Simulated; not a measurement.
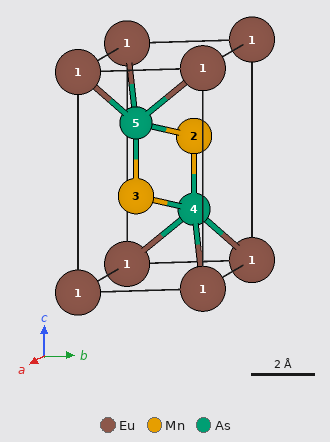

The structure (ball-and-stick view of the cell of the calculation, seen slightly off an axis; atoms are numbered from 1 in the order of the input). An atom can appear more than once, as a periodic image. Near neighbours in the periodic cell (some may lie outside the picture): Eu has 6 As at 3.08 Å; Mn has 4 As at 2.41 to 2.45 Å; As has 3 Eu at 3.08 Å and 4 Mn at 2.41 to 2.45 Å.

## Single-point calculation, with input and output: EuMn2As2 (part 1 of 2)

EuMn2As2 (P-3m1, 5 atoms in the cell), computed with DFT PBE+U, scalar-relativistic, plane waves, PAW, Ueff = 6 eV on Eu f, spin-polarised.

The structure derives from an entry of the Crystallography Open Database. It belongs to a series of runs on one base structure; here: from atoms, default search. Figures and captions count atoms from 1; the log counts them from 0 in places.

Input file
```yaml
crystal:
  lattice:
    - [4.0148278149, 0.0, 0.0]
    - [-2.0074139074, 3.4769428796, 0.0]
    - [0.0, 0.0, 7.2630042947]
  atoms:
    - { symbol: Eu, position: [0.0, 0.0, 0.0], spin: 7.57 }
    - { symbol: Mn, position: [0.3333333333, 0.6666666667, 0.6117463611], spin: 2.8 }
    - { symbol: Mn, position: [0.6666666667, 0.3333333333, 0.3882536389], spin: 2.8 }
    - { symbol: As, position: [0.3333333333, 0.6666666667, 0.2797983798] }
    - { symbol: As, position: [0.6666666667, 0.3333333333, 0.7202016202] }
basis:
  ecutwfc: 420
  ecutrho_ratio: 4
kpoints:
  mp_grid: { grid: [6, 6, 4] }
hamiltonian:
  xc: pbe
  hubbard: { sites: [{ species: Eu, l: f, u_eff: 6.0 }] }
scf:
  occupations: { method: gaussian, width: 0.05 }
output:
  forces: true
  stress: true
  eigenvalues: true
  populations: true
  hubbard: { sites: [{ species: Eu, l: f }] }
magnetization:
  spin_polarized: true
```

Hardware: 4 threads of Arm Neoverse V2, 24 GiB of memory available, shared host.

Run as:
```bash
dft run input.yaml --threads 4 --pin off --max-ram 7168MiB --backend cpu --events-out ev --progress --plain --runs-dir out
```

Log
```
Warning: where an SCF of this run starts from atoms to list the orders of its open shells and the search before its SCF finds no orbital order (open_shell_order_search_failed says so), Eu (site 0, from 0) starts with 6.32 μB on its 4f shell and 0.68 μB on its 5d shell, in the place of the 7.57 μB that the deck gives it: its open shells can hold no more by Hund's first rule; where the search gives an order, the given moment's sign is kept, and its size can only select the number of f electrons. To start from spheres of the given moment, type scf.initial_density.shell_occupations: []
Eu: projections on atomic orbitals take those of the free atom [Kr 4d10] 4f7 5s2 5p6 5d0 6s2, of charge +0.00 (hamiltonian.pseudopotentials.projection_atoms); the dataset's partial waves leave at most 1.0e-3 of an orbital's norm unspanned inside its sphere
Mn: projections on atomic orbitals take those of the free atom [Ne] 3s2 3p6 3d5 4s2, of charge +0.00 (hamiltonian.pseudopotentials.projection_atoms); the dataset's partial waves leave at most 9.0e-7 of an orbital's norm unspanned inside its sphere
As: projections on atomic orbitals take those of the free atom [Ar] 3d10 4s2 4p3, of charge +0.00 (hamiltonian.pseudopotentials.projection_atoms); the dataset's partial waves leave at most 1.7e-6 of an orbital's norm unspanned inside its sphere
Engine: dft, aarch64-unknown-linux-gnu
Pseudopotentials: kind: paw
Pseudopotential: Eu, paw, valence charge 17, recommended cutoff 420 eV (normal), Eu.paw
Pseudopotential: Mn, paw, valence charge 15, recommended cutoff 420 eV (normal), Mn.paw
Pseudopotential: As, paw, valence charge 15, recommended cutoff 420 eV (normal), As.paw
Functional definition: PBE
  parameter kappa = 0.804
  parameter beta = 0.06672455060314922
  exchange = pbe_x(kappa = kappa, mu = beta*pi^2/3)
  correlation = pbe_c(beta = beta)
Crystal: 5 atoms, lattice volume = 101.387 Å³
Basis set: ecut = 420 eV, 2005 PW (Γ), exchange–correlation on 54×54×100 points (8 copies of the dense FFT grid, shifted against one another)
Bands: 55, of which v1, the nominal top of the filled ones, is band 39 counted from 1 (38 counted from 0)
Symmetry: 12 space group operations
Space group: P-3m1 (ITA 164), of the structure as read, at distance tolerance 4.7e-5 Å
Magnetic group: BNS 164.85 (UNI 1315), of the structure as read, at distance tolerance 4.7e-5 Å
k-points: 24 of 144
Non-local potential: Eu, projectors of the file, l = 0: 3, l = 1: 2, l = 2: 2, l = 3: 3
Non-local potential: Mn, projectors of the file, l = 0: 3, l = 1: 2, l = 2: 3, l = 3: 1
Non-local potential: As, projectors of the file, l = 0: 2, l = 1: 2, l = 2: 3, l = 3: 1
PAW form: soft (Blöchl's): semilocal exchange-correlation on the pseudo side does not see the compensation charge
PAW one-centre angular grid: Eu, 590 points (default); XC on 64 Gauss nodes
PAW one-centre angular grid: Mn, 590 points (default); XC on 64 Gauss nodes
PAW one-centre angular grid: As, 590 points (default); XC on 64 Gauss nodes
Initial density: superposition of atomic densities (chi_scale 0.1, normalization cell)
Starting moments: Σ|m| = 5.6 μB on 2 of 5 sites
Initial wavefunctions: pseudopotential atomic-orbital guess
Functional: x = pbe(κ = 0.804, μ = 0.2195149727645171), c = pbe(β = 0.06672455060314922)
SCF iter   1: F=—  HF=-26277.528140 eV  |F-HF|=—  |Δ(HF+E_count)|=         —  Δρ=4.84e-2 (↑3.68e-2 ↓4.84e-2)  dr2=1.54e1  dr2_m=3.01e-1  M=10.909 μB ∫|m|=11.273 μB  β_m=0.30  ethr=3.10e-3  ⟨swp⟩=5.9  Hψ=9001  notcnv=0  defer=12
preconditioner: auto → Kerker (q_TF=auto, 2.606 Å⁻¹)  [metal: Δε(μ)=0.018 eV  Ē_g=10.330 eV  σ=0.050 eV  W_gap=0.20  n_scr=36 (ndim 8)  ℏωp=23.0 eV  f_vac=0.000  D(μ)=3.71/eV (n_scr^D=34)]
spin=Collinear: Kerker preconditioning applied to the charge; magnetization (m = ρ↑ − ρ↓) channel mixes plain (no charge-response kernel on spin).
SCF iter   2: F=—  HF=-26277.111394 eV  |F-HF|=—  |Δ(HF+E_count)|=   4.17e-1  Δρ=2.32e-2 (↑2.32e-2 ↓1.94e-2)  dr2=2.78e0  dr2_m=1.54e-1  M=11.206 μB ∫|m|=11.560 μB  β_m=0.34  ethr=3.10e-3  ⟨swp⟩=2.8  Hψ=4937  notcnv=0
SCF iter   3: F=—  HF=-26277.041982 eV  |F-HF|=—  |Δ(HF+E_count)|=   6.94e-2  Δρ=1.51e-2 (↑1.38e-2 ↓1.51e-2)  dr2=2.44e0  dr2_m=5.18e-2  M=11.196 μB ∫|m|=11.609 μB  β_m=0.35  ethr=3.10e-3  ⟨swp⟩=2.2  Hψ=3619  notcnv=0
SCF iter   4: F=—  HF=-26276.899655 eV  |F-HF|=—  |Δ(HF+E_count)|=   1.42e-1  Δρ=6.75e-3 (↑4.85e-3 ↓6.75e-3)  dr2=1.36e-1  dr2_m=4.19e-3  M=11.246 μB ∫|m|=11.762 μB  β_m=0.51  ethr=3.10e-3  ⟨swp⟩=3.1  Hψ=3858  notcnv=0
SCF iter   5: F=—  HF=-26276.966530 eV  |F-HF|=—  |Δ(HF+E_count)|=   6.69e-2  Δρ=5.65e-3 (↑5.65e-3 ↓3.10e-3)  dr2=2.41e-2  dr2_m=1.19e-2  M=11.351 μB ∫|m|=11.902 μB  β_m=0.47  ethr=1.77e-4  ⟨swp⟩=3.2  Hψ=5146  notcnv=0
SCF iter   6: F=—  HF=-26277.026705 eV  |F-HF|=—  |Δ(HF+E_count)|=   6.02e-2  Δρ=5.02e-3 (↑5.02e-3 ↓2.08e-3)  dr2=2.09e-2  dr2_m=8.11e-3  M=11.382 μB ∫|m|=11.936 μB  β_m=0.74  ethr=3.13e-5  ⟨swp⟩=2.5  Hψ=4444  notcnv=0
SCF iter   7: F=—  HF=-26277.216691 eV  |F-HF|=—  |Δ(HF+E_count)|=   1.90e-1  Δρ=6.64e-3 (↑6.64e-3 ↓9.31e-4)  dr2=8.75e-2  dr2_m=8.60e-3  M=11.500 μB ∫|m|=12.090 μB  β_m=0.26  ethr=2.71e-5  ⟨swp⟩=2.5  Hψ=5384  notcnv=0  recentre
SCF iter   8: F=—  HF=-26277.138131 eV  |F-HF|=—  |Δ(HF+E_count)|=   7.86e-2  Δρ=5.29e-3 (↑5.29e-3 ↓1.47e-3)  dr2=2.96e-2  dr2_m=7.59e-3  M=11.441 μB ∫|m|=12.015 μB  β_m=0.83  ethr=2.71e-5  ⟨swp⟩=2.0  Hψ=3548  notcnv=0
SCF iter   9: F=—  HF=-26277.174889 eV  |F-HF|=—  |Δ(HF+E_count)|=   3.68e-2  Δρ=6.41e-3 (↑6.41e-3 ↓1.09e-3)  dr2=5.77e-2  dr2_m=9.08e-3  M=11.465 μB ∫|m|=12.049 μB  β_m=0.69  ethr=2.71e-5  ⟨swp⟩=1.8  Hψ=3153  notcnv=0
SCF iter  10: F=—  HF=-26277.262450 eV  |F-HF|=—  |Δ(HF+E_count)|=   8.76e-2  Δρ=2.69e-3 (↑2.69e-3 ↓1.56e-3)  dr2=1.90e-2  dr2_m=1.48e-3  M=11.499 μB ∫|m|=12.084 μB  β_m=0.49  ethr=2.71e-5  ⟨swp⟩=3.0  Hψ=5484  notcnv=0
SCF iter  11: F=—  HF=-26277.324579 eV  |F-HF|=—  |Δ(HF+E_count)|=   6.21e-2  Δρ=7.77e-4 (↑5.26e-4 ↓7.77e-4)  dr2=1.19e-3  dr2_m=1.98e-4  M=11.532 μB ∫|m|=12.117 μB  β_m=0.93  ethr=2.47e-5  ⟨swp⟩=3.0  Hψ=5599  notcnv=0
SCF iter  12: F=—  HF=-26277.387112 eV  |F-HF|=—  |Δ(HF+E_count)|=   6.25e-2  Δρ=6.60e-4 (↑6.60e-4 ↓4.95e-4)  dr2=5.02e-4  dr2_m=2.39e-4  M=11.584 μB ∫|m|=12.173 μB  β_m=0.80  ethr=1.54e-6  ⟨swp⟩=2.7  Hψ=5144  notcnv=0
SCF iter  13: F=—  HF=-26277.393675 eV  |F-HF|=—  |Δ(HF+E_count)|=   6.56e-3  Δρ=4.64e-3 (↑4.64e-3 ↓3.92e-4)  dr2=2.70e-2  dr2_m=5.00e-3  M=11.593 μB ∫|m|=12.183 μB  β_m=0.98  ethr=6.52e-7  ⟨swp⟩=3.0  Hψ=6845  notcnv=0  recentre
SCF iter  14: F=—  HF=-26277.379709 eV  |F-HF|=—  |Δ(HF+E_count)|=         —  Δρ=4.77e-2 (↑4.77e-2 ↓8.70e-3)  dr2=3.44e0  dr2_m=5.23e-1  M=12.217 μB ∫|m|=12.835 μB  β_m=0.98  ethr=6.52e-7  ⟨swp⟩=3.1  Hψ=6662  notcnv=0
Mixer restart at iter 14: flushing history
SCF iter  15: F=—  HF=-26279.432838 eV  |F-HF|=—  |Δ(HF+E_count)|=    2.05e0  Δρ=3.21e-2 (↑3.21e-2 ↓1.99e-2)  dr2=2.32e0  dr2_m=7.08e-2  M=12.321 μB ∫|m|=12.989 μB  β_m=0.80  ethr=6.52e-7  ⟨swp⟩=6.8  Hψ=14575  notcnv=0  defer=2
SCF iter  16: F=—  HF=-26278.793859 eV  |F-HF|=—  |Δ(HF+E_count)|=   6.39e-1  Δρ=2.97e-2 (↑2.97e-2 ↓1.82e-2)  dr2=2.98e0  dr2_m=6.23e-2  M=12.471 μB ∫|m|=13.047 μB  β_m=0.68  ethr=6.52e-7  ⟨swp⟩=5.6  Hψ=13230  notcnv=0
SCF iter  17: F=—  HF=-26278.635078 eV  |F-HF|=—  |Δ(HF+E_count)|=   1.59e-1  Δρ=1.35e-2 (↑1.35e-2 ↓3.15e-3)  dr2=2.86e-1  dr2_m=3.73e-2  M=12.545 μB ∫|m|=13.155 μB  β_m=0.55  ethr=6.52e-7  ⟨swp⟩=4.5  Hψ=9968  notcnv=0
SCF iter  18: F=—  HF=-26278.533436 eV  |F-HF|=—  |Δ(HF+E_count)|=   1.02e-1  Δρ=2.93e-3 (↑2.93e-3 ↓2.44e-3)  dr2=1.90e-2  dr2_m=3.90e-3  M=12.580 μB ∫|m|=13.184 μB  β_m=0.77  ethr=6.52e-7  ⟨swp⟩=6.1  Hψ=10702  notcnv=0
SCF iter  19: F=—  HF=-26278.570151 eV  |F-HF|=—  |Δ(HF+E_count)|=   3.67e-2  Δρ=4.39e-3 (↑4.39e-3 ↓1.41e-3)  dr2=2.49e-2  dr2_m=4.60e-3  M=12.592 μB ∫|m|=13.196 μB  β_m=0.71  ethr=6.52e-7  ⟨swp⟩=4.7  Hψ=8677  notcnv=0
SCF iter  20: F=—  HF=-26278.566064 eV  |F-HF|=—  |Δ(HF+E_count)|=   4.09e-3  Δρ=1.87e-3 (↑1.87e-3 ↓3.46e-4)  dr2=3.04e-3  dr2_m=9.09e-4  M=12.615 μB ∫|m|=13.223 μB  β_m=0.83  ethr=6.52e-7  ⟨swp⟩=3.9  Hψ=6914  notcnv=0  defer=1
SCF iter  21: F=—  HF=-26278.567161 eV  |F-HF|=—  |Δ(HF+E_count)|=   1.10e-3  Δρ=6.75e-4 (↑6.75e-4 ↓1.58e-4)  dr2=8.95e-4  dr2_m=9.47e-5  M=12.625 μB ∫|m|=13.234 μB  β_m=0.72  ethr=6.52e-7  ⟨swp⟩=3.5  Hψ=6185  notcnv=0  defer=1
SCF iter  22: F=—  HF=-26278.567340 eV  |F-HF|=—  |Δ(HF+E_count)|=   1.78e-4  Δρ=4.87e-4 (↑4.87e-4 ↓6.61e-5)  dr2=3.39e-4  dr2_m=5.62e-5  M=12.626 μB ∫|m|=13.235 μB  β_m=0.86  ethr=6.52e-7  ⟨swp⟩=2.3  Hψ=4605  notcnv=0
Initial density: handed on by an earlier stage of this run
Starting moments: Σ|m| = 5.6 μB on 2 of 5 sites; this step starts from the density that it was given
iter 1 solved again at ethr=7.18e-7 eV; its pass at ethr=1.30e-6 eV (dr2=5.53e-4 eV) is discarded
```

Timing: the PBE+U single point behind this (5 atoms in its input) took 54 s of wall time on 4 threads of Arm Neoverse V2. The machine was shared, and the program was a development build.
